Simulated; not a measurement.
**SiNi: magnetic states**

Aim: for SiNi, compare magnetic states; the runs are relaxing cell and atoms and single point.

Computed with an electronic-structure code (DFT LDA, scalar-relativistic, plane waves, PAW, unless a step's input says otherwise).

## (1) The starting structure

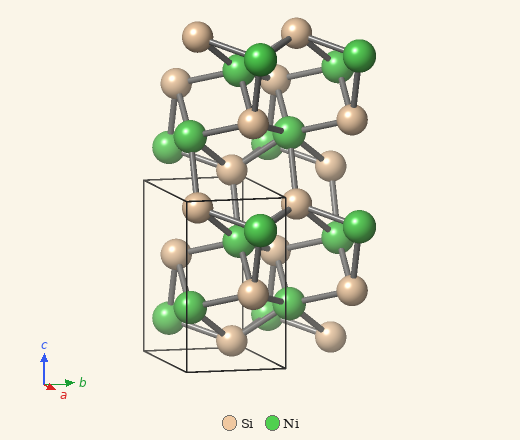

Start, viewed slightly off an axis; silicon light orange, nickel green. 1×2×2 cells are drawn.

As a file:

```xyz
8
Lattice="5.1731 0.0000 0.0000 0.0000 3.3381 0.0000 0.0000 0.0000 5.6049" Properties=species:S:1:pos:R:3 pbc="T T T"
Si    1.6620    2.5036    0.4624
Si    0.9245    0.8345    3.2649
Si    4.2486    2.5036    2.3400
Si    3.5111    0.8345    5.1425
Ni    0.0403    0.8345    1.0510
Ni    2.5463    2.5036    3.8535
Ni    2.6268    0.8345    1.7514
Ni    5.1328    2.5036    4.5539
```

The structure rests on an entry of the Crystallography Open Database; cell or positions may have been set otherwise for this series.

## (2) Relaxing cell and atoms: SiNi, no spin

File input.yaml:

```yaml
crystal:
  lattice:
    - [5.1731, 0.0, 0.0]
    - [0.0, 3.3381, 0.0]
    - [0.0, 0.0, 5.6049]
  atoms:
    - { symbol: Si, position: [0.32128, 0.75, 0.0825] }
    - { symbol: Si, position: [0.17872, 0.25, 0.5825] }
    - { symbol: Si, position: [0.82128, 0.75, 0.4175] }
    - { symbol: Si, position: [0.67872, 0.25, 0.9175] }
    - { symbol: Ni, position: [0.00779, 0.25, 0.18752] }
    - { symbol: Ni, position: [0.49221, 0.75, 0.68752] }
    - { symbol: Ni, position: [0.50779, 0.25, 0.31248] }
    - { symbol: Ni, position: [0.99221, 0.75, 0.81248] }
scf:
  occupations: { method: gaussian, width: 0.05 }
output:
  forces: true
  stress: true
hamiltonian:
  xc: lda
kpoints:
  mp_grid: { grid: [6, 9, 6] }
relax:
  f_tol: 0.002
  cell: { stress_tol: 0.02 }
```

Launch:

```sh
dft run input.yaml --threads 2 --pin off --max-ram 8192MiB --backend cpu --events-out ev --progress --plain --runs-dir out
```

What it wrote:

```text
Engine: dft, x86_64-unknown-linux-gnu
Pseudopotentials: kind: paw
Pseudopotential: Si, paw, valence charge 4, recommended cutoff 420 eV (normal), Si.paw
Pseudopotential: Ni, paw, valence charge 18, recommended cutoff 420 eV (normal), Ni.paw
Functional definition: SPW92
  exchange = slater_x
  correlation = pw_c
Crystal: 8 atoms, lattice volume = 96.787 Å³
Basis set: ecut = 420 eV, 1905 PW (Γ)
Bands: 53, of which v1, the nominal top of the filled ones, is band 44 counted from 1 (43 counted from 0)
Symmetry: 8 space group operations
Space group: Pnma (ITA 62), of the structure as read, at distance tolerance 4.6e-5 Å
k-points: 80 of 324
Non-local potential: Si, projectors of the file, l = 0: 2, l = 1: 2, l = 2: 2
Non-local potential: Ni, projectors of the file, l = 0: 3, l = 1: 2, l = 2: 3, l = 3: 1
PAW form: soft (Blöchl's): semilocal exchange-correlation on the pseudo side does not see the compensation charge
PAW frozen core: Si, regenerated for the run's functional, and the local potential with it (the file was generated under x = pbe(κ = 0.804, μ = 0.2195149727645171), c = pbe(β = 0.06672455060314922))
PAW frozen core: Ni, regenerated for the run's functional, and the local potential with it (the file was generated under x = pbe(κ = 0.804, μ = 0.2195149727645171), c = pbe(β = 0.06672455060314922))
PAW one-centre angular grid: Si, 110 points (default); XC on 64 Gauss nodes
PAW one-centre angular grid: Ni, 590 points (default); XC on 64 Gauss nodes
Initial density: superposition of atomic densities (neutral atoms: chi_scale 0, normalization atom), corrected by the library's trained network
Initial wavefunctions: pseudopotential atomic-orbital guess
Functional: x = slater, c = lda
SCF iter   1: F=—  HF=-25532.870079 eV  |F-HF|=—  |Δ(HF+E_count)|=         —  Δρ=1.18e-2  dr2=4.83e-2  ethr=1.77e-3  ⟨swp⟩=6.6  Hψ=16328  notcnv=0  defer=20
preconditioner: auto → Kerker (q_TF=auto, 2.685 Å⁻¹)  [metal: Δε(μ)=0.030 eV  Ē_g=7.054 eV  σ=0.050 eV  W_gap=0.33  n_scr=38 (ndim 8)  ℏωp=28.2 eV  f_vac=0.000  D(μ)=2.36/eV (n_scr^D=10)]
SCF iter   2: F=—  HF=-25532.857564 eV  |F-HF|=—  |Δ(HF+E_count)|=   1.25e-2  Δρ=3.75e-3  dr2=7.41e-3  ethr=5.48e-5  ⟨swp⟩=2.0  Hψ=8671  notcnv=0  defer=261
SCF iter   3: F=—  HF=-25532.855864 eV  |F-HF|=—  |Δ(HF+E_count)|=   1.70e-3  Δρ=1.60e-3  dr2=2.21e-3  ethr=8.43e-6  ⟨swp⟩=1.0  Hψ=3978  notcnv=0  defer=261
SCF iter   4: F=—  HF=-25532.855207 eV  |F-HF|=—  |Δ(HF+E_count)|=   6.56e-4  Δρ=2.54e-4  dr2=7.78e-5  ethr=2.52e-6  ⟨swp⟩=2.3  Hψ=6018  notcnv=0  defer=261
SCF iter   5: F=—  HF=-25532.855188 eV  |F-HF|=—  |Δ(HF+E_count)|=   1.89e-5  Δρ=5.42e-5  dr2=2.55e-6  ethr=8.85e-8  ⟨swp⟩=2.2  Hψ=6234  notcnv=0  defer=261
SCF iter   6: F=—  HF=-25532.855188 eV  |F-HF|=—  |Δ(HF+E_count)|=   1.96e-7  Δρ=1.93e-5  dr2=2.44e-7  ethr=2.89e-9  ⟨swp⟩=2.1  Hψ=6171  notcnv=0  defer=261
SCF iter   7: F=-25532.855188 eV  HF=-25532.855188 eV  |F-HF|=3.30e-9  |Δ(HF+E_count)|=   2.37e-8  Δρ=4.17e-6  dr2=1.12e-8  ethr=1.14e-10  ⟨swp⟩=4.0  Hψ=15082  notcnv=0
SCF 1 converged in 7 iterations: F = -25532.855188 eV  dr2 = 1.12e-8
relax step   1: F+E_penalty+E_count = -25532.85518818 eV  Δ(F+E_penalty+E_count) = +0.000e0 eV  max|allowed force component| = 1.672e-1 eV/Å  Δτ_max = 0.0000 Å  P = -8.955 GPa  Ω = 96.787 Å³  (7 SCF iters, dr2 threshold 1.00e-7 eV, accepted)
Crystal: 8 atoms, lattice volume = 94.072 Å³
Basis set: ecut = 420 eV, 1853 PW (Γ)
Initial density: handed on by an earlier stage of this run
Initial wavefunctions: those handed on with the density
iter 1 solved again at ethr=1.06e-5 eV; its pass at ethr=3.10e-3 eV (dr2=9.34e-3 eV) is discarded
SCF iter   1: F=—  HF=-25532.972146 eV  |F-HF|=—  |Δ(HF+E_count)|=         —  Δρ=4.21e-3  dr2=9.57e-3  ethr=1.06e-5  ⟨swp⟩=2.1  Hψ=22671  notcnv=0
preconditioner: auto → Kerker (q_TF=auto, 2.698 Å⁻¹)  [metal: Δε(μ)=0.017 eV  Ē_g=7.250 eV  σ=0.050 eV  W_gap=0.18  n_scr=38 (ndim 8)  ℏωp=28.6 eV  f_vac=0.000  D(μ)=2.07/eV (n_scr^D=10)]
SCF iter   2: F=—  HF=-25532.970368 eV  |F-HF|=—  |Δ(HF+E_count)|=   1.78e-3  Δρ=1.30e-3  dr2=1.26e-3  ethr=1.06e-5  ⟨swp⟩=2.2  Hψ=6409  notcnv=0
SCF iter   3: F=—  HF=-25532.969907 eV  |F-HF|=—  |Δ(HF+E_count)|=   4.60e-4  Δρ=5.30e-4  dr2=2.86e-4  ethr=1.44e-6  ⟨swp⟩=1.1  Hψ=4468  notcnv=0
SCF iter   4: F=—  HF=-25532.969831 eV  |F-HF|=—  |Δ(HF+E_count)|=   7.61e-5  Δρ=3.01e-4  dr2=8.69e-5  ethr=3.25e-7  ⟨swp⟩=2.1  Hψ=6261  notcnv=0
SCF iter   5: F=—  HF=-25532.969817 eV  |F-HF|=—  |Δ(HF+E_count)|=   1.41e-5  Δρ=3.52e-5  dr2=7.72e-7  ethr=9.88e-8  ⟨swp⟩=2.1  Hψ=6477  notcnv=0
SCF iter   6: F=-25532.969818 eV  HF=-25532.969818 eV  |F-HF|=2.58e-8  |Δ(HF+E_count)|=   2.54e-7  Δρ=8.82e-6  dr2=7.18e-8  ethr=8.77e-10  ⟨swp⟩=4.0  Hψ=14425  notcnv=0
SCF 2 converged in 6 iterations: F = -25532.969818 eV  dr2 = 7.18e-8
relax step   2: F+E_penalty+E_count = -25532.96981754 eV  Δ(F+E_penalty+E_count) = -1.146e-1 eV  max|allowed force component| = 9.634e-2 eV/Å  Δτ_max = 0.0058 Å  P = -4.058 GPa  Ω = 94.072 Å³  energy of the carried Pulay correction = +1.525e-3 eV  (6 SCF iters, dr2 threshold 8.00e-7 eV, accepted)
Crystal: 8 atoms, lattice volume = 91.956 Å³
Basis set: ecut = 420 eV, 1805 PW (Γ)
iter 1 solved again at ethr=7.38e-6 eV; its pass at ethr=3.10e-3 eV (dr2=6.50e-3 eV) is discarded
SCF iter   1: F=—  HF=-25532.998915 eV  |F-HF|=—  |Δ(HF+E_count)|=         —  Δρ=3.58e-3  dr2=6.89e-3  ethr=7.38e-6  ⟨swp⟩=2.1  Hψ=22488  notcnv=0
preconditioner: auto → Kerker (q_TF=auto, 2.708 Å⁻¹)  [metal: Δε(μ)=0.013 eV  Ē_g=7.410 eV  σ=0.050 eV  W_gap=0.15  n_scr=34 (ndim 8)  ℏωp=29.0 eV  f_vac=0.000  D(μ)=1.72/eV (n_scr^D=8)]
SCF iter   2: F=—  HF=-25532.997646 eV  |F-HF|=—  |Δ(HF+E_count)|=   1.27e-3  Δρ=1.08e-3  dr2=8.34e-4  ethr=7.38e-6  ⟨swp⟩=2.3  Hψ=6197  notcnv=0
SCF iter   3: F=—  HF=-25532.997338 eV  |F-HF|=—  |Δ(HF+E_count)|=   3.08e-4  Δρ=4.35e-4  dr2=1.81e-4  ethr=9.48e-7  ⟨swp⟩=1.5  Hψ=5281  notcnv=0
SCF iter   4: F=—  HF=-25532.997287 eV  |F-HF|=—  |Δ(HF+E_count)|=   5.07e-5  Δρ=2.43e-4  dr2=5.69e-5  ethr=2.06e-7  ⟨swp⟩=2.2  Hψ=6228  notcnv=0
SCF iter   5: F=—  HF=-25532.997278 eV  |F-HF|=—  |Δ(HF+E_count)|=   9.71e-6  Δρ=2.78e-5  dr2=4.94e-7  ethr=6.47e-8  ⟨swp⟩=1.9  Hψ=6123  notcnv=0
SCF iter   6: F=-25532.997278 eV  HF=-25532.997278 eV  |F-HF|=1.64e-8  |Δ(HF+E_count)|=   1.90e-7  Δρ=7.32e-6  dr2=4.57e-8  ethr=5.62e-10  ⟨swp⟩=4.0  Hψ=14577  notcnv=0
SCF 3 converged in 6 iterations: F = -25532.997278 eV  dr2 = 4.57e-8
relax step   3: F+E_penalty+E_count = -25532.99727783 eV  Δ(F+E_penalty+E_count) = -2.746e-2 eV  max|allowed force component| = 2.074e-2 eV/Å  Δτ_max = 0.0073 Å  P = +0.412 GPa  Ω = 91.956 Å³  energy of the carried Pulay correction = +2.744e-3 eV  (6 SCF iters, dr2 threshold 8.00e-7 eV, accepted)
[... 13 lines left out ...]
relax step   4: F+E_penalty+E_count = -25532.99756541 eV  Δ(F+E_penalty+E_count) = -2.876e-4 eV  max|allowed force component| = 3.799e-2 eV/Å  Δτ_max = 0.0098 Å  P = +0.054 GPa  Ω = 92.152 Å³  energy of the carried Pulay correction = +2.630e-3 eV  (6 SCF iters, dr2 threshold 7.03e-7 eV, accepted)
[... 12 lines left out ...]
relax step   5: F+E_penalty+E_count = -25532.99799935 eV  Δ(F+E_penalty+E_count) = -4.339e-4 eV  max|allowed force component| = 9.431e-3 eV/Å  Δτ_max = 0.0042 Å  P = +0.009 GPa  Ω = 92.145 Å³  energy of the carried Pulay correction = +2.634e-3 eV  (6 SCF iters, dr2 threshold 9.02e-8 eV, accepted)
[... 11 lines left out ...]
relax step   6: F+E_penalty+E_count = -25532.99803271 eV  Δ(F+E_penalty+E_count) = -3.335e-5 eV  max|allowed force component| = 2.349e-3 eV/Å  Δτ_max = 0.0012 Å  P = -0.000 GPa  Ω = 92.157 Å³  energy of the carried Pulay correction = +2.627e-3 eV  (6 SCF iters, dr2 threshold 2.08e-8 eV, accepted)
[... 11 lines left out ...]
relax step   7: F+E_penalty+E_count = -25532.99803543 eV  Δ(F+E_penalty+E_count) = -2.725e-6 eV  max|allowed force component| = 4.027e-4 eV/Å  Δτ_max = 0.0003 Å  P = -0.001 GPa  Ω = 92.156 Å³  energy of the carried Pulay correction = +2.628e-3 eV  (6 SCF iters, dr2 threshold 3.45e-10 eV, accepted)
[... 11 lines left out ...]
relax step   8: F+E_penalty+E_count = -25532.99577928 eV  Δ(F+E_penalty+E_count) = +2.256e-3 eV  max|allowed force component| = 3.683e-4 eV/Å  Δτ_max = 0.0000 Å  P = -0.022 GPa  Ω = 92.156 Å³  stress off target by 2.26e-2 GPa  SCF on the basis re-selected at this cell (its energy is not comparable with the rows above)  (7 SCF iters)
[... 10 lines left out ...]
relax step   9: F+E_penalty+E_count = -25532.99578671 eV  Δ(F+E_penalty+E_count) = -7.429e-6 eV  max|allowed force component| = 5.370e-5 eV/Å  Δτ_max = 0.0001 Å  P = -0.000 GPa  Ω = 92.145 Å³  energy of the carried Pulay correction = +6.619e-6 eV  (6 SCF iters, dr2 threshold 1.28e-9 eV, accepted)
iter 1 solved again at ethr=4.17e-7 eV; its pass at ethr=3.10e-3 eV (dr2=3.67e-4 eV) is discarded
SCF iter   1: F=—  HF=-25532.995783 eV  |F-HF|=—  |Δ(HF+E_count)|=         —  Δρ=6.53e-7  dr2=1.68e-10  ethr=4.17e-7  ⟨swp⟩=3.0  Hψ=27146  notcnv=0
eigensolver tolerance schedule: the retry pair's looser diagonalisation over-reported the residual by 2184396.06 of it (diagonalisation noise at an unbounded share of the residual, at the tolerance the schedule requests for it); recorded, not acted on — ethr = c·dr2/N_el stays at c = 1.0e-1
SCF iter   2: F=—  HF=-25532.995781 eV  |F-HF|=—  |Δ(HF+E_count)|=   2.31e-6  Δρ=2.55e-7  dr2=1.92e-11  ethr=1.00e-12  ⟨swp⟩=3.9  Hψ=13079  notcnv=0
iter 3 did not close the SCF: its close was put off for the readings that it lacked (scf_convergence_deferred on its scf_iter line)
SCF iter   3: F=-25532.995781 eV  HF=-25532.995781 eV  |F-HF|=7.28e-12  |Δ(HF+E_count)|=  7.28e-12  Δρ=1.41e-7  dr2=6.92e-12  ethr=1.00e-12  ⟨swp⟩=1.0  Hψ=4240  notcnv=0
iter 4 did not close the SCF: its close was put off for the readings that it lacked (scf_convergence_deferred on its scf_iter line)
SCF iter   4: F=-25532.995781 eV  HF=-25532.995781 eV  |F-HF|=1.09e-11  |Δ(HF+E_count)|=  3.64e-12  Δρ=2.85e-8  dr2=4.40e-13  ethr=1.00e-12  ⟨swp⟩=1.0  Hψ=4240  notcnv=0
iter 5 did not close the SCF: its close was put off for the readings that it lacked (scf_convergence_deferred on its scf_iter line)
SCF iter   5: F=-25532.995781 eV  HF=-25532.995781 eV  |F-HF|=1.09e-11  |Δ(HF+E_count)|=  3.64e-12  Δρ=1.19e-8  dr2=7.83e-14  ethr=1.00e-12  ⟨swp⟩=1.0  Hψ=4240  notcnv=0
iter 6 did not close the SCF: its close was put off for the readings that it lacked (scf_convergence_deferred on its scf_iter line)
SCF iter   6: F=-25532.995781 eV  HF=-25532.995781 eV  |F-HF|=3.64e-12  |Δ(HF+E_count)|=  7.28e-12  Δρ=8.79e-9  dr2=4.36e-14  ethr=1.00e-12  ⟨swp⟩=1.0  Hψ=4240  notcnv=0
SCF iter   7: F=-25532.995781 eV  HF=-25532.995781 eV  |F-HF|=0.00e0  |Δ(HF+E_count)|=    0.00e0  Δρ=3.52e-9  dr2=7.17e-15  ethr=1.00e-12  ⟨swp⟩=2.4  Hψ=12581  notcnv=0
SCF 10 converged in 7 iterations: F = -25532.995781 eV  dr2 = 7.17e-15
relax step  10: F+E_penalty+E_count = -25532.99578059 eV  Δ(F+E_penalty+E_count) = +6.125e-6 eV  max|allowed force component| = 5.309e-5 eV/Å  Δτ_max = 0.0000 Å  P = -0.000 GPa  Ω = 92.145 Å³  stress off target by 4.78e-4 GPa  SCF on the basis re-selected at this cell (its energy is not comparable with the rows above)  (7 SCF iters)
basis re-selected at this cell: Δ(F+E_penalty+E_count) = +6.125e-6 eV, ΔP = -0.000 GPa vs the last step (what re-selecting the basis moved, of the pressure what is left beyond the Pulay correction that the steps carried, after the strain that the cell walked since its last selection, with what the two solves' SCF thresholds leave and, on support functions, any second-order correction that the steps lacked; it is no measure of the basis error at this ecutwfc). This SCF's stress stands 4.78e-4 GPa from its target on what of the cell is left free (relax.cell.stress_tol is 2.00e-2 GPa) and its largest allowed force component is 5.31e-5 eV/Å (relax.f_tol is 2.00e-3 eV/Å): within both
SCF converged after 7 iterations
Free energy (F): -25532.995781 eV
Harris-Foulkes:  -25532.995781 eV  (|F-HF|=0.00e0)
Internal energy: -25532.993879 eV  (E = F + TS)
E sigma→0 (E₀):  -25532.994830 eV
Entropy (-TS):   -0.001901 eV (-0.238 meV/atom)
Fermi energy:    15.354113 eV
--- Per-component energies (eV) ---
  E_band       = -1247.830895
  E_kinetic    = 1323.593082
  E_local      = -17592.725690  (includes V_loc(G=0)·N_el)
  E_nonlocal   = 2653.009568
  E_hartree    = 7562.090188
  E_xc         = -571.749994
  E_vxc        = -645.110789  (∫ρ·V_xc dr)
  E_paw        = -8194.876025  (= ΣΔE_a)
  E_vpaw       = -2110.779291  (= ΣTr[D̂ρ^β])
  E_aug_tail   = 0.001842  (compensation charges beyond the density's cutoff)
  E_ewald      = -10714.410655
  E_core_change = 2.073805  (= ΣΔE_core)
  E_smearing   = -0.001901  (= −TS)
  E_closure    = -0.000000  (closes the sum)
  Σ components = -25532.995781   (vs F -25532.995781, Δ=0.00e0)
--- Forces (eV/Å), atoms counted from 1 ---
  atom   1  Si     0.00005309     0.00000000     0.00001381
  atom   2  Si    -0.00005309     0.00000000     0.00001381
  atom   3  Si     0.00005309     0.00000000    -0.00001381
  atom   4  Si    -0.00005309    -0.00000000    -0.00001381
  atom   5  Ni    -0.00000981     0.00000000     0.00003354
  atom   6  Ni     0.00000981     0.00000000     0.00003354
  atom   7  Ni    -0.00000981     0.00000000    -0.00003354
  atom   8  Ni     0.00000981     0.00000000    -0.00003354
  max |Σ_I F_I| component: 3.47e-18 eV/Å
--- Stress (GPa, compression-positive) ---
       -0.000378       0.000000      -0.000000
        0.000000      -0.000478       0.000000
       -0.000000       0.000000      -0.000297
  P = ⅓ Tr σ = -0.0004 GPa (-0.004 kbar)
--- Relaxed structure (8 steps of the walk, 8 accepted, 2 SCFs on fresh bases) ---
  F+E_penalty+E_count = -25532.99578059 eV   max|allowed force component| = 5.309e-5 eV/Å   (the final SCF, on the basis selected at the relaxed cell)
  cell:  # Å, volume = 92.1451 Å³
    - [5.090673890058816, -7.595245136948208e-34, 1.1033828183440705e-17]
    - [6.999032763970701e-35, 3.303754116209371, -1.9603269134194823e-33]
    - [1.195482468642918e-17, -3.291524015764913e-33, 5.478847262724472]
  atoms:
    - { symbol: Si, position: [0.3197574649354261, 0.7499999999999999, 0.08552860320967895] }
    - { symbol: Si, position: [0.18024253506457388, 0.25, 0.5855286032096788] }
    - { symbol: Si, position: [0.819757464935426, 0.7499999999999999, 0.41447139679032097] }
    - { symbol: Si, position: [0.6802425350645741, 0.25, 0.9144713967903209] }
    - { symbol: Ni, position: [0.008870418385896202, 0.25, 0.18735026853467304] }
    - { symbol: Ni, position: [0.49112958161410397, 0.7499999999999999, 0.6873502685346731] }
    - { symbol: Ni, position: [0.5088704183858961, 0.25, 0.3126497314653269] }
    - { symbol: Ni, position: [0.9911295816141039, 0.7499999999999999, 0.8126497314653272] }
```

It took 69 s on 2 threads of Intel Xeon at 2.30GHz, shared host; peak memory 0.64 GiB.

Step by step:

| step | energy from step 1 (eV/cell) | largest force component (eV/Å) | pressure (GPa) | volume (Å³) |
| --- | --- | --- | --- | --- |
| 1 | 0.0000 | 0.1672 | -8.96 | 96.79 |
| 2 | -0.1146 | 0.0963 | -4.06 | 94.07 |
| 3 | -0.1421 | 0.0207 | 0.41 | 91.96 |
| 4 | -0.1424 | 0.0380 | 0.05 | 92.15 |
| 5 | -0.1428 | 0.0094 | 0.01 | 92.14 |
| 6 | -0.1428 | 0.0023 | 0.00 | 92.16 |
| 7 | -0.1428 | 0.0004 | 0.00 | 92.16 |
| 8 | -0.1406 | 0.0004 | -0.02 | 92.16 |
| 9 | -0.1406 | 0.0001 | 0.00 | 92.15 |
| 10 | -0.1406 | 0.0001 | 0.00 | 92.15 |

Step 1 is the start. Steps 8, 10 each repeat the geometry before them on a plane-wave basis chosen anew, so the energy can jump there without any move.

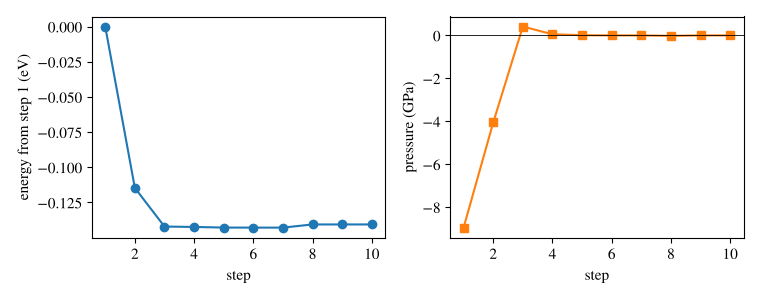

Energy and pressure along the relaxation.

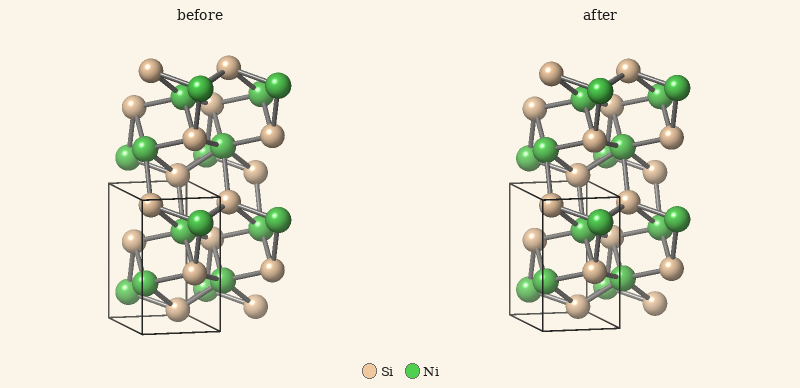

The structure before (left) and after (right) the relaxation, drawn at the same scale.

|  | before | after | change |
| --- | --- | --- | --- |
| a (Å) | 5.173 | 5.091 | -1.6 % |
| b (Å) | 3.338 | 3.304 | -1.0 % |
| c (Å) | 5.605 | 5.479 | -2.2 % |
| volume (Å³/atom) | 12.10 | 11.52 | -4.8 % |
| shortest distance (Å) | 2.278 | 2.244 | -1.5 % |
| space group (0.01 Å) | Pnma | Pnma | same |

The run keeps the 8 symmetry operations of the start, so it could not have lowered the symmetry.

## (3) Single point

Edit input.yaml of step 2 so:

```diff
@@ -16,5 +16,3 @@
   occupations: { method: gaussian, width: 0.05 }
-output:
-  forces: true
-  stress: true
+output: {}
 hamiltonian:
@@ -23,4 +21 @@
   mp_grid: { grid: [6, 9, 6] }
-relax:
-  f_tol: 0.002
-  cell: { stress_tol: 0.02 }
```

Launch:

```sh
dft run input.yaml --threads 2 --pin off --max-ram 8192MiB --backend cpu --events-out ev --progress --plain --runs-dir out
```

What it wrote, cut to the lines that bear on the results:

```text
[... 31 lines left out ...]
SCF 1 converged in 7 iterations: F = -25532.855188 eV  dr2 = 1.34e-8
SCF converged after 7 iterations
Free energy (F): -25532.855188 eV
Harris-Foulkes:  -25532.855188 eV  (|F-HF|=4.13e-9)
Internal energy: -25532.852214 eV  (E = F + TS)
E sigma→0 (E₀):  -25532.853701 eV
Entropy (-TS):   -0.002974 eV (-0.372 meV/atom)
Fermi energy:    14.407921 eV
--- Per-component energies (eV) ---
  E_band       = -1314.597765
  E_kinetic    = 1314.587428
  E_local      = -17863.510476  (includes V_loc(G=0)·N_el)
  E_nonlocal   = 2653.875581
  E_hartree    = 7666.965601
  E_xc         = -567.504866
  E_vxc        = -639.617373  (∫ρ·V_xc dr)
  E_paw        = -8196.225663  (= ΣΔE_a)
  E_vpaw       = -2113.849265  (= ΣTr[D̂ρ^β])
  E_aug_tail   = 0.001917  (compensation charges beyond the density's cutoff)
  E_ewald      = -10543.115540
  E_core_change = 2.073805  (= ΣΔE_core)
  E_smearing   = -0.002974  (= −TS)
  E_closure    = 0.000000  (closes the sum)
  Σ components = -25532.855188   (vs F -25532.855188, Δ=0.00e0)
```

Run time: 7.4 s. Hardware: 2 threads of Intel Xeon at 2.30GHz, shared host; peak memory 0.59 GiB.

[end of part 1 of 2]
